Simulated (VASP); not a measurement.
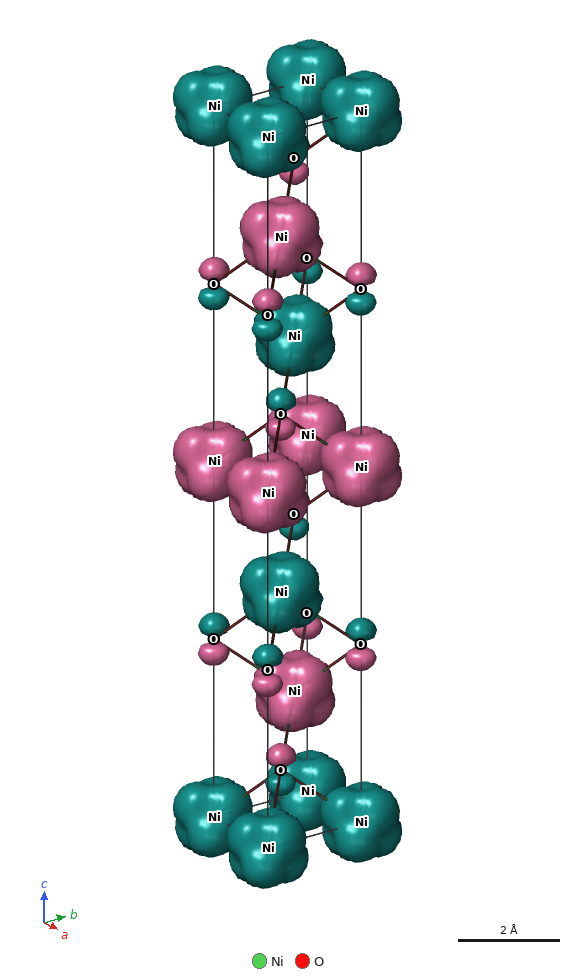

NiO. Isosurfaces of the spin density at +0.08 (teal) and −0.08 e/Å³ (pink), seen slightly off an axis. Sticks mark near contacts.

Space group Fm-3m; computed pressure about −18 GPa in this cell; spin-polarised.

Method: VASP Kohn-Sham DFT of a periodic cell, LDA, VASP PAW LDA potentials, recommended (VASP 6.6.1).

Core electrons are frozen (PAW), and the valence fields are smoothed inside the atomic spheres.

Describe the spin distribution.

The spin density sits on Ni: +1.1 μB (×3) and −1.1 μB (×3) in one cell of 12 atoms: antiferromagnetic in this solution, which needn't be the ground state, with some nearest magnetic neighbours parallel and some opposed. The cell of the calculation (4 atoms) carries 0.0 μB of net spin moment.

Timing: the LDA single point behind this (4 atoms in its input) needed 2.1 min of wall time on one MPI rank of Intel Xeon Platinum 8488C (Sapphire Rapids). Command: `mpirun -np 1 vasp_std > vasp.out`. The host was shared, so the time is rough.
